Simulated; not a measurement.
Run report: Al3GaN4, geometry relaxation

System: Al3GaN4 (P-43m, 16 atoms in the cell).
Method: DFT r2SCAN, scalar-relativistic, plane waves, PAW, no spin polarisation.

The structure derives from a Materials Project entry. It belongs to a series of runs on one base structure; here: 0 of 6 Al sites taken by V, cell and atoms relaxed.

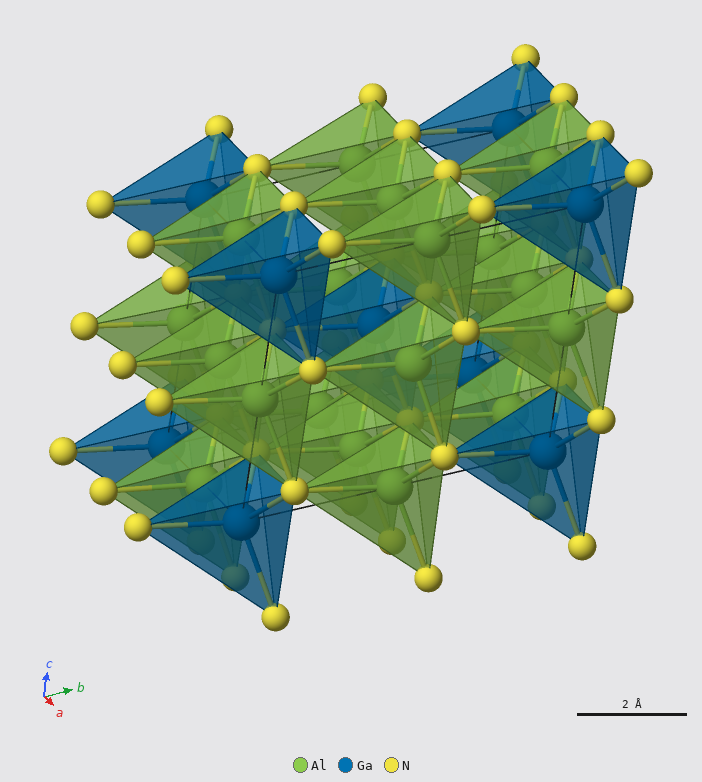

*The starting structure (polyhedral view of the cell of the calculation, seen slightly off an axis; polyhedra are completed across the faces of the cell). An atom can appear more than once, as a periodic image.*

**The input**
```yaml
crystal:
  lattice:
    - [-4.4012372916, 4.4012372916, 0.0]
    - [0.0, 4.4012372916, -4.4012372916]
    - [-4.4012372916, 0.0, -4.4012372916]
  atoms:
    - { symbol: Al, position: [0.0, 0.5, 0.5] }
    - { symbol: Al, position: [0.5, 0.0, 0.0] }
    - { symbol: Al, position: [0.5, 0.5, 0.0] }
    - { symbol: Al, position: [0.0, 0.0, 0.5] }
    - { symbol: Al, position: [0.0, 0.5, 0.0] }
    - { symbol: Al, position: [0.5, 0.0, 0.5] }
    - { symbol: Ga, position: [0.0, 0.0, 0.0] }
    - { symbol: Ga, position: [0.5, 0.5, 0.5] }
    - { symbol: "N", position: [0.6277709202, 0.1166872395, 0.6277709202] }
    - { symbol: "N", position: [0.1277709202, 0.6166872395, 0.1277709202] }
    - { symbol: "N", position: [0.6277709202, 0.6277709202, 0.6277709202] }
    - { symbol: "N", position: [0.1277709202, 0.1277709202, 0.1277709202] }
    - { symbol: "N", position: [0.1166872395, 0.6277709202, 0.6277709202] }
    - { symbol: "N", position: [0.6166872395, 0.1277709202, 0.1277709202] }
    - { symbol: "N", position: [0.6277709202, 0.6277709202, 0.1166872395] }
    - { symbol: "N", position: [0.1277709202, 0.1277709202, 0.6166872395] }
basis:
  ecutwfc: 500
kpoints:
  mp_grid: { grid: [8, 8, 8] }
hamiltonian:
  xc: r2scan
scf:
  occupations: { method: gaussian, width: 0.1 }
output:
  forces: true
  stress: true
  eigenvalues: true
relax:
  adjacent_minimum: "off"
  f_tol: 0.015
  max_steps: 60
  cell: { stress_tol: 0.15 }
```

Launch command:
```bash
dft run input.yaml --threads 2 --pin off --max-ram 5120MiB --backend cpu --events-out ev --progress --plain --runs-dir out
```

**What the program printed**
```
Engine: dft, x86_64-unknown-linux-gnu
Pseudopotentials: kind: paw
Pseudopotential: Al, paw, valence charge 3, recommended cutoff 500 eV (meta_gga), Al.paw
Pseudopotential: Ga, paw, valence charge 13, recommended cutoff 500 eV (meta_gga), Ga.paw
Pseudopotential: N, paw, valence charge 5, recommended cutoff 500 eV (meta_gga), N.paw
Functional definition: r2SCAN
  parameter k0 = 0.174
  parameter k1 = 0.065
  parameter a1 = 4.9479
  exchange = r2scan_x(k0 = k0, k1 = k1, a1 = a1)
  correlation = r2scan_c
Crystal: 16 atoms, lattice volume = 170.512 Å³
Basis set: ecut = 500 eV, 4285 PW (Γ), exchange–correlation on 192×192×192 points (64 copies of the dense FFT grid, shifted against one another)
Bands: 58, of which v1, the nominal top of the filled ones, is band 42 counted from 1 (41 counted from 0)
Symmetry: 48 space group operations
Space group: P-43m (ITA 215), of the structure as read, at distance tolerance 5.5e-5 Å
k-points: 29 of 512 (time reversal used)
Non-local potential: Al, projectors of the file, l = 0: 2, l = 1: 2, l = 2: 1
Non-local potential: Ga, projectors of the file, l = 0: 2, l = 1: 2, l = 2: 3, l = 3: 1
Non-local potential: N, projectors of the file, l = 0: 2, l = 1: 2, l = 2: 1
PAW form: soft (Blöchl's): semilocal exchange-correlation on the pseudo side does not see the compensation charge
PAW frozen core: Al, regenerated for the run's functional (the file was generated under x = pbe(κ = 0.804, μ = 0.2195149727645171), c = pbe(β = 0.06672455060314922))
PAW frozen core: Ga, regenerated for the run's functional (the file was generated under x = pbe(κ = 0.804, μ = 0.2195149727645171), c = pbe(β = 0.06672455060314922))
PAW frozen core: N, regenerated for the run's functional (the file was generated under x = pbe(κ = 0.804, μ = 0.2195149727645171), c = pbe(β = 0.06672455060314922))
PAW one-centre angular grid: Al, 302 points (default); XC on 160 Gauss nodes
PAW one-centre angular grid: Ga, 590 points (default); XC on 160 Gauss nodes
PAW one-centre angular grid: N, 302 points (default); XC on 160 Gauss nodes
Initial density: superposition of atomic densities (neutral atoms: chi_scale 0, normalization atom), corrected by the library's trained network
Initial wavefunctions: pseudopotential atomic-orbital guess
Functional: x = r2scan, c = r2scan; τ floored in thin density (d = 2e-4 eV/Å³)
SCF iter   1: F=—  HF=-13922.885657 eV  |F-HF|=—  |Δ(HF+E_count)|=         —  Δρ=8.34e-3  dr2=9.16e-2  dr2_τ=1.12e0  ethr=1.77e-3  ⟨swp⟩=7.9  Hψ=8002  notcnv=0  defer=38
preconditioner: auto → Resta (q_TF=auto, 2.425 Å⁻¹)  ε∞=3.7  [insulator: Δε(μ)=4.015 eV  Ē_g=15.870 eV  σ=0.100 eV  W_gap=1.00  n_scr=50 (ndim 8)  ℏωp=26.1 eV  f_vac=0.000  D(μ)=0.00/eV (n_scr^D=0)  ε∞_Penn≈3.7]
SCF iter   2: F=—  HF=-13923.374969 eV  |F-HF|=—  |Δ(HF+E_count)|=   4.89e-1  Δρ=5.16e-3  dr2=3.65e-2  dr2_τ=7.04e-4  ethr=1.09e-4  ⟨swp⟩=2.0  Hψ=3333  notcnv=0  defer=292
SCF iter   3: F=—  HF=-13923.370848 eV  |F-HF|=—  |Δ(HF+E_count)|=   4.12e-3  Δρ=2.55e-3  dr2=5.24e-3  dr2_τ=6.15e-4  ethr=4.35e-5  ⟨swp⟩=2.0  Hψ=2516  notcnv=0  defer=292
SCF iter   4: F=—  HF=-13923.369121 eV  |F-HF|=—  |Δ(HF+E_count)|=   1.73e-3  Δρ=4.18e-4  dr2=1.72e-4  dr2_τ=6.47e-5  ethr=6.24e-6  ⟨swp⟩=2.2  Hψ=2501  notcnv=0  defer=292
SCF iter   5: F=—  HF=-13923.369155 eV  |F-HF|=—  |Δ(HF+E_count)|=   3.41e-5  Δρ=1.28e-4  dr2=2.82e-5  dr2_τ=9.82e-7  ethr=2.05e-7  ⟨swp⟩=2.3  Hψ=2482  notcnv=0  defer=292
SCF iter   6: F=—  HF=-13923.369079 eV  |F-HF|=—  |Δ(HF+E_count)|=   7.59e-5  Δρ=5.78e-5  dr2=5.14e-6  dr2_τ=3.71e-7  ethr=3.36e-8  ⟨swp⟩=2.0  Hψ=2607  notcnv=0  defer=292
SCF iter   7: F=-13923.369078 eV  HF=-13923.369078 eV  |F-HF|=2.85e-8  |Δ(HF+E_count)|=   6.96e-7  Δρ=7.11e-6  dr2=6.61e-8  dr2_τ=3.76e-9  ethr=1.19e-10  ⟨swp⟩=14.4  Hψ=9490  notcnv=0
SCF 1 converged in 7 iterations: F = -13923.369078 eV  dr2 = 6.61e-8
  greatest PAW one-centre occupation: 0.995 electrons in one spin orbital (limit 2), on the Ga atom at site 7 (counted from 0), in its partial waves of l = 2
relax step   1: F+E_penalty+E_count = -13923.36907848 eV  Δ(F+E_penalty+E_count) = +0.000e0 eV  max|allowed force component| = 7.112e-5 eV/Å  Δτ_max = 0.0000 Å  P = +0.001 GPa  Ω = 170.512 Å³  (7 SCF iters, dr2 threshold 1.00e-7 eV, accepted)
Initial density: handed on by an earlier stage of this run
Initial wavefunctions: pseudopotential atomic-orbital guess (no wavefunctions were taken with the density)
iter 1 solved again at ethr=6.21e-8 eV; its pass at ethr=3.10e-3 eV (dr2=5.22e-5 eV) is discarded
SCF iter   1: F=—  HF=-13923.369167 eV  |F-HF|=—  |Δ(HF+E_count)|=         —  Δρ=7.16e-6  dr2=6.57e-8  dr2_τ=3.89e-9  ethr=6.21e-8  ⟨swp⟩=3.3  Hψ=12633  notcnv=0  defer=1
preconditioner: auto → Resta (q_TF=auto, 2.425 Å⁻¹)  ε∞=3.7  [insulator: Δε(μ)=4.005 eV  Ē_g=15.775 eV  σ=0.100 eV  W_gap=1.00  n_scr=50 (ndim 8)  ℏωp=26.1 eV  f_vac=0.000  D(μ)=0.00/eV (n_scr^D=0)  ε∞_Penn≈3.7]
SCF iter   2: F=—  HF=-13923.369078 eV  |F-HF|=—  |Δ(HF+E_count)|=   8.84e-5  Δρ=4.39e-6  dr2=2.49e-8  dr2_τ=7.53e-10  ethr=7.82e-11  ⟨swp⟩=2.1  Hψ=2254  notcnv=0
SCF iter   3: F=-13923.369078 eV  HF=-13923.369078 eV  |F-HF|=2.15e-10  |Δ(HF+E_count)|=   1.59e-8  Δρ=6.07e-7  dr2=6.64e-10  dr2_τ=1.28e-10  ethr=1.71e-12  ⟨swp⟩=8.7  Hψ=7366  notcnv=0
SCF 2 converged in 3 iterations: F = -13923.369078 eV  dr2 = 6.64e-10
relax step   2: F+E_penalty+E_count = -13923.36907849 eV  Δ(F+E_penalty+E_count) = -7.134e-9 eV  max|allowed force component| = 6.564e-5 eV/Å  Δτ_max = 0.0000 Å  P = +0.001 GPa  Ω = 170.512 Å³  stress off target by 6.66e-4 GPa  SCF on the basis re-selected at this cell (its energy is not comparable with the rows above)  (3 SCF iters)
```

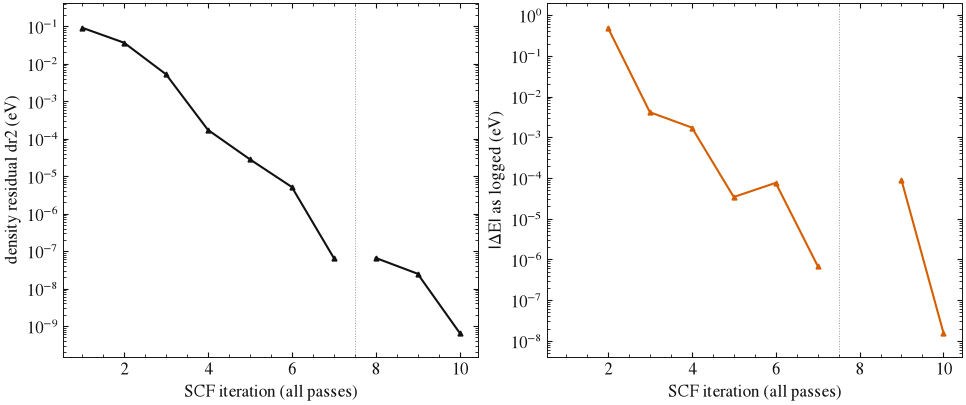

*Convergence of the self-consistent field: density residual dr2 and size of the energy change against the SCF iteration. The dotted lines part the SCF passes of the relaxation: geometry steps, rejected trials and re-solves on a re-selected basis.*

The passes take 7 and 3 iterations.

```
basis re-selected at this cell: Δ(F+E_penalty+E_count) = -7.134e-9 eV, ΔP = +0.000 GPa vs the last step (what re-selecting the basis moved, of the pressure what is left beyond the Pulay correction that the steps carried, after the strain that the cell walked since its last selection, with what the two solves' SCF thresholds leave and, on support functions, any second-order correction that the steps lacked; it is no measure of the basis error at this ecutwfc). This SCF's stress stands 6.66e-4 GPa from its target on what of the cell is left free (relax.cell.stress_tol is 1.50e-1 GPa) and its largest allowed force component is 6.56e-5 eV/Å (relax.f_tol is 1.50e-2 eV/Å): within both
SCF converged after 3 iterations
Free energy (F): -13923.369078 eV
Harris-Foulkes:  -13923.369078 eV  (|F-HF|=2.15e-10)
Internal energy: -13923.369078 eV  (E = F + TS)
E sigma→0 (E₀):  -13923.369078 eV
Fermi energy:    9.408005 eV
--- Per-component energies (eV) ---
  E_band       = 11.723029
  E_kinetic    = 1456.941387
  E_local      = -6143.887600  (includes V_loc(G=0)·N_el)
  E_nonlocal   = 1278.574976
  E_hartree    = 2706.710063
  E_xc         = -836.550704
  E_vxc        = -1002.045400  (∫ρ·V_xc dr)
  E_paw        = -7889.160726  (= ΣΔE_a)
  E_vpaw       = -1045.355303  (= ΣTr[D̂ρ^β])
  E_aug_tail   = 0.000078  (compensation charges beyond the density's cutoff)
  E_vtau       = 54.074590  (kinetic-family band-sum trace: ∫τ·v_τ [+ j·A + Jᵃ·Aᵃ] dr)
  E_ewald      = -4494.093248
  E_core_change = -1.903305  (= ΣΔE_core)
  E_smearing   = -0.000000  (= −TS)
  E_closure    = -0.000000  (closes the sum)
  Σ components = -13923.369078   (vs F -13923.369078, Δ=0.00e0)
--- Forces (eV/Å), atoms counted from 1 ---
  atom   1  Al    -0.00000000     0.00000000    -0.00000000
  atom   2  Al    -0.00000000     0.00000000    -0.00000000
  atom   3  Al    -0.00000000     0.00000000     0.00000000
  atom   4  Al    -0.00000000     0.00000000     0.00000000
  atom   5  Al    -0.00000000    -0.00000000    -0.00000000
  atom   6  Al    -0.00000000     0.00000000    -0.00000000
  atom   7  Ga    -0.00000000     0.00000000    -0.00000000
  atom   8  Ga    -0.00000000     0.00000000    -0.00000000
  atom   9  N     -0.00006564    -0.00006564     0.00006564
  atom  10  N     -0.00006564    -0.00006564     0.00006564
  atom  11  N     -0.00006564     0.00006564    -0.00006564
  atom  12  N     -0.00006564     0.00006564    -0.00006564
  atom  13  N      0.00006564    -0.00006564    -0.00006564
  atom  14  N      0.00006564    -0.00006564    -0.00006564
  atom  15  N      0.00006564     0.00006564     0.00006564
  atom  16  N      0.00006564     0.00006564     0.00006564
  max |Σ_I F_I| component: 1.90e-16 eV/Å
--- Stress (GPa, compression-positive) ---
        0.000666      -0.000000       0.000000
        0.000000       0.000666      -0.000000
        0.000000      -0.000000       0.000666
  P = ⅓ Tr σ = 0.0007 GPa (0.007 kbar)
--- Band table (eV; the first three rows and the last of 29) ---
  k-point 0: bands = ["-8.5732", "-7.1069", "-7.1069", "-7.1069", "-6.6943", "-6.6943", "-6.6943", "-6.6789", "-5.6314", "-5.6314", "-5.5952", "-5.5952", "-5.0599", "-5.0599", "-5.0599", "-4.8893", "-4.8893", "-4.8893", "0.7507", "1.3699", "1.3699", "1.3699", "1.6059", "2.4842", "2.4842", "5.3640", "5.3640", "5.3640", "5.3645", "5.3645", "5.3645", "6.6340", "6.6340", "6.6340", "6.7666", "6.7666", "7.0372", "7.0372", "7.0372", "7.4022", "7.4022", "7.4022", "11.4088", "11.4088", "11.4088", "11.4873", "13.6017", "15.1957", "15.1962", "15.1962", "15.1962", "16.9259", "16.9259", "17.8024", "17.9625", "17.9625", "17.9625", "18.9339"]
  k-point 1: bands = ["-8.5194", "-7.1514", "-7.0923", "-7.0923", "-6.7107", "-6.7107", "-6.6999", "-6.6867", "-5.6301", "-5.6301", "-5.5966", "-5.5966", "-5.1057", "-5.0587", "-5.0587", "-4.9214", "-4.9024", "-4.9024", "0.8684", "1.4573", "1.4573", "1.5550", "1.7024", "2.5575", "2.5575", "5.1740", "5.2013", "5.2013", "5.4045", "5.4142", "5.4142", "6.4875", "6.4875", "6.5753", "6.7159", "6.7159", "6.7907", "7.0034", "7.0034", "7.0428", "7.3822", "7.3822", "11.5931", "11.6305", "11.6305", "11.8387", "13.7953", "15.2118", "15.3797", "15.3829", "15.3829", "17.0826", "17.0826", "17.2088", "17.4403", "17.4403", "18.0447", "18.9650"]
  k-point 2: bands = ["-8.3630", "-7.2908", "-7.0500", "-7.0500", "-6.7573", "-6.7573", "-6.7146", "-6.7093", "-5.6264", "-5.6264", "-5.6005", "-5.6005", "-5.1898", "-5.0534", "-5.0534", "-5.0044", "-4.9361", "-4.9361", "1.1586", "1.7088", "1.7088", "1.9301", "2.1084", "2.7208", "2.7208", "4.7669", "4.8527", "4.8527", "5.5225", "5.5589", "5.5589", "6.0338", "6.0338", "6.1791", "6.1888", "6.4139", "6.5953", "6.5953", "6.9733", "6.9733", "7.3207", "7.3207", "12.1399", "12.2142", "12.2142", "12.5521", "14.0990", "15.2481", "15.5719", "15.5719", "15.8848", "16.4151", "16.8779", "16.8779", "17.5030", "17.5030", "18.2581", "19.2551"]
  k-point 28: bands = ["-7.5171", "-7.5171", "-7.3193", "-7.3193", "-6.8394", "-6.8394", "-6.7243", "-6.7243", "-5.6181", "-5.6181", "-5.5994", "-5.5994", "-5.4163", "-5.4163", "-4.9880", "-4.9880", "-4.9088", "-4.9088", "2.4337", "2.4337", "2.8315", "2.8315", "3.4904", "3.4904", "3.7886", "3.7886", "3.9720", "3.9720", "3.9942", "3.9942", "5.6301", "5.6301", "5.6910", "5.6910", "5.8458", "5.8458", "5.8620", "5.8620", "6.6614", "6.6614", "6.7875", "6.7875", "14.3729", "14.3729", "14.4973", "14.4973", "14.7041", "14.7041", "14.7521", "14.7521", "16.7162", "16.7162", "18.1564", "18.1564", "18.2224", "18.2224", "18.5409", "18.5409"]
--- Relaxed structure (1 steps of the walk, 1 accepted, 1 SCFs on fresh bases) ---
  F+E_penalty+E_count = -13923.36907849 eV   max|allowed force component| = 6.564e-5 eV/Å   (the final SCF, on the basis selected at the relaxed cell)
  cell:  # Å, volume = 170.5118 Å³
    - [-4.4012372916, 4.4012372916, 0.0]
    - [0.0, 4.4012372916, -4.4012372916]
    - [-4.4012372916, 0.0, -4.4012372916]
  atoms:
    - { symbol: Al, position: [0.0, 0.5, 0.5] }
    - { symbol: Al, position: [0.5, -6.854190609181799e-18, -6.854190609181799e-18] }
    - { symbol: Al, position: [0.5, 0.5, 0.0] }
    - { symbol: Al, position: [0.0, 0.0, 0.5] }
    - { symbol: Al, position: [0.0, 0.5, 0.0] }
    - { symbol: Al, position: [0.5, 0.0, 0.5] }
    - { symbol: Ga, position: [-2.625802136488331e-18, -2.625802136488331e-18, -2.625802136488331e-18] }
    - { symbol: Ga, position: [0.5, 0.5, 0.5] }
    - { symbol: N, position: [0.6277709201750001, 0.11668723947500004, 0.6277709201750001] }
    - { symbol: N, position: [0.12777092017499997, 0.616687239475, 0.127770920175] }
    - { symbol: N, position: [0.6277709201750001, 0.6277709201750001, 0.6277709201750001] }
    - { symbol: N, position: [0.127770920175, 0.127770920175, 0.127770920175] }
    - { symbol: N, position: [0.11668723947500004, 0.6277709201750001, 0.6277709201750001] }
    - { symbol: N, position: [0.616687239475, 0.127770920175, 0.127770920175] }
    - { symbol: N, position: [0.6277709201750001, 0.6277709201750001, 0.11668723947500004] }
    - { symbol: N, position: [0.12777092017499997, 0.127770920175, 0.616687239475] }
```

**Trajectory as extended XYZ (Å, eV, eV/Å), 2 frames, from step=1 to step=2**
```
16
Lattice="-4.4012 4.4012 0.0000 0.0000 4.4012 -4.4012 -4.4012 0.0000 -4.4012" Properties=species:S:1:pos:R:3:forces:R:3 step=1 energy=-13923.36908 pressure_GPa=0.00
Al   -2.2006    2.2006   -4.4012    0.0000   0.0000   0.0000
Al   -2.2006    2.2006    0.0000    0.0000   0.0000   0.0000
Al   -2.2006    4.4012   -2.2006    0.0000   0.0000   0.0000
Al   -2.2006    0.0000   -2.2006    0.0000   0.0000   0.0000
Al    0.0000    2.2006   -2.2006    0.0000   0.0000   0.0000
Al   -4.4012    2.2006   -2.2006    0.0000   0.0000   0.0000
Ga    0.0000    0.0000    0.0000    0.0000   0.0000   0.0000
Ga   -4.4012    4.4012   -4.4012    0.0000   0.0000   0.0000
N    -5.5259    3.2765   -3.2765   -0.0001  -0.0001   0.0001
N    -1.1247    3.2765   -3.2765   -0.0001  -0.0001   0.0001
N    -5.5259    5.5259   -5.5259   -0.0001   0.0001  -0.0001
N    -1.1247    1.1247   -1.1247   -0.0001   0.0001  -0.0001
N    -3.2765    3.2765   -5.5259    0.0001  -0.0001  -0.0001
N    -3.2765    3.2765   -1.1247    0.0001  -0.0001  -0.0001
N    -3.2765    5.5259   -3.2765    0.0001   0.0001   0.0001
N    -3.2765    1.1247   -3.2765    0.0001   0.0001   0.0001
16
Lattice="-4.4012 4.4012 0.0000 0.0000 4.4012 -4.4012 -4.4012 0.0000 -4.4012" Properties=species:S:1:pos:R:3:forces:R:3 step=2 energy=-13923.36908 pressure_GPa=0.00
Al   -2.2006    2.2006   -4.4012    0.0000   0.0000   0.0000
Al   -2.2006    2.2006    0.0000    0.0000   0.0000   0.0000
Al   -2.2006    4.4012   -2.2006    0.0000   0.0000   0.0000
Al   -2.2006    0.0000   -2.2006    0.0000   0.0000   0.0000
Al    0.0000    2.2006   -2.2006    0.0000   0.0000   0.0000
Al   -4.4012    2.2006   -2.2006    0.0000   0.0000   0.0000
Ga    0.0000    0.0000    0.0000    0.0000   0.0000   0.0000
Ga   -4.4012    4.4012   -4.4012    0.0000   0.0000   0.0000
N    -5.5259    3.2765   -3.2765   -0.0001  -0.0001   0.0001
N    -1.1247    3.2765   -3.2765   -0.0001  -0.0001   0.0001
N    -5.5259    5.5259   -5.5259   -0.0001   0.0001  -0.0001
N    -1.1247    1.1247   -1.1247   -0.0001   0.0001  -0.0001
N    -3.2765    3.2765   -5.5259    0.0001  -0.0001  -0.0001
N    -3.2765    3.2765   -1.1247    0.0001  -0.0001  -0.0001
N    -3.2765    5.5259   -3.2765    0.0001   0.0001   0.0001
N    -3.2765    1.1247   -3.2765    0.0001   0.0001   0.0001
```

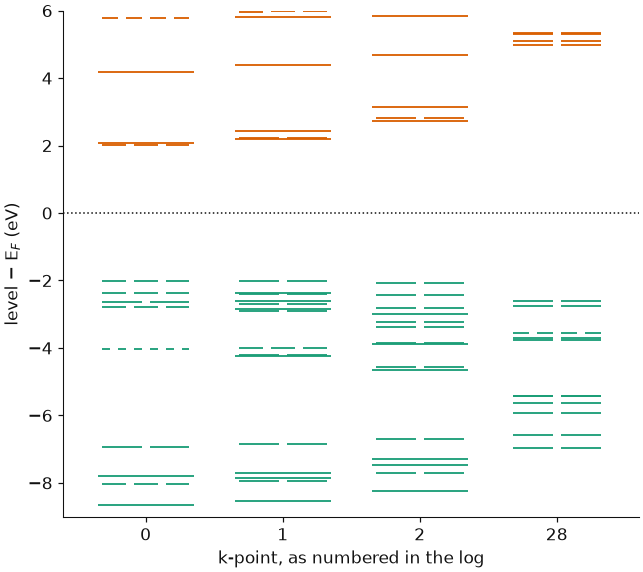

*Kohn–Sham levels near the Fermi level (dotted) at the few k-points that the log prints; levels within 0.02 eV of each other stand side by side.*

Among these points the highest filled and lowest empty levels are 4.01 eV apart, which is the gap on the mesh.

**Summary**

```tsv
quantity	value
outcome	converged
space group (tolerance 0.01 Å)	P-43m (215)
electrons treated	84
free energy	−13923.3691 eV
Fermi energy	9.408 eV
gap on the k-point mesh	4.01 eV
pressure	0.00 GPa
final volume	170.51 Å³
largest force (length of the vector) at the end	under 0.001 eV/Å
final cell	a = 6.224 Å, b = 6.224 Å, c = 6.224 Å, α = 60.00°, β = 60.00°, γ = 60.00°
hardware	2 threads of Intel Xeon @ 2.70GHz, 189 GiB of memory available, shared host
wall time	68 s (CPU time 2.2 min)
peak memory	0.98 GiB
```
